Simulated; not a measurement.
# BaAlSiH: band edges and thermopower

BaAlSiH (space group P3m1, No. 156), with a = 4.267 Å and c = 5.016 Å. Bands from the unnamed code (r²SCAN, 18 × 18 × 10 k-points) were interpolated to a fine mesh. Transport follows from them with one relaxation time τ for all states and with bands that stay as they are when carriers are added. The cell was relaxed with LDA.

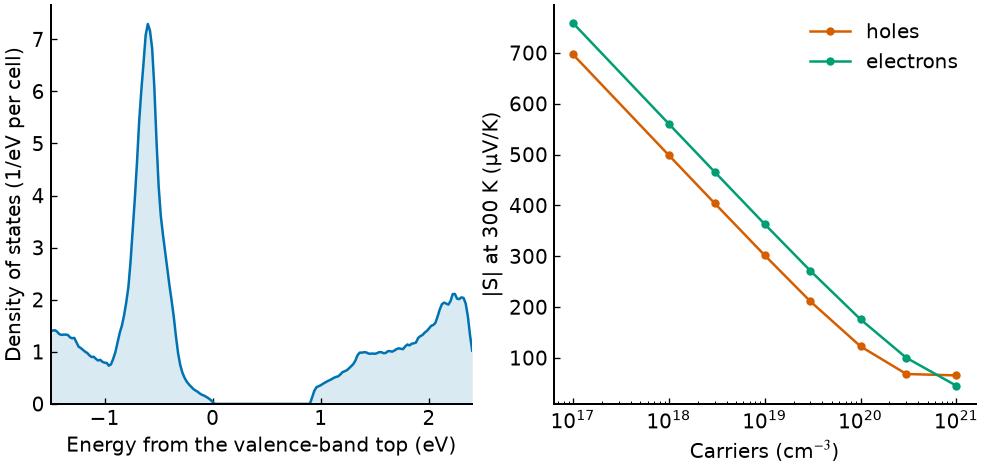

The computed gap is 0.91 eV; gaps from r²SCAN are as a rule too small. Within 0.3 eV of the edges of the gap the cell has 0.085 states below and 0.12 above, both spins counted. Where an edge holds more states, the same number of carriers leaves the Fermi level further out of the band, so |S| is larger for electrons: 176 against 123 µV/K for holes at 10²⁰ cm⁻³. The structure is taken as given: this run doesn't tell whether it is the form that the compound takes at room conditions.

Wall times in the study that this comes from, which may hold more runs than are used here (unnamed code, r2SCAN, BaAlSiH, 4 atoms, k-mesh 9×9×8, cutoff 500 eV), all on 2 threads of Arm Neoverse V2, shared host:

| run | dense mesh | runs | wall time |
| --- | --- | --- | --- |
| SCF | – | 1 | 12 s |
| SCF, dense-mesh levels and bands, from a saved state | 18×18×10 | 1 | 45 s |
| SCF and states at listed k-points, from a saved state | – | 3 | 14 to 33 s each |
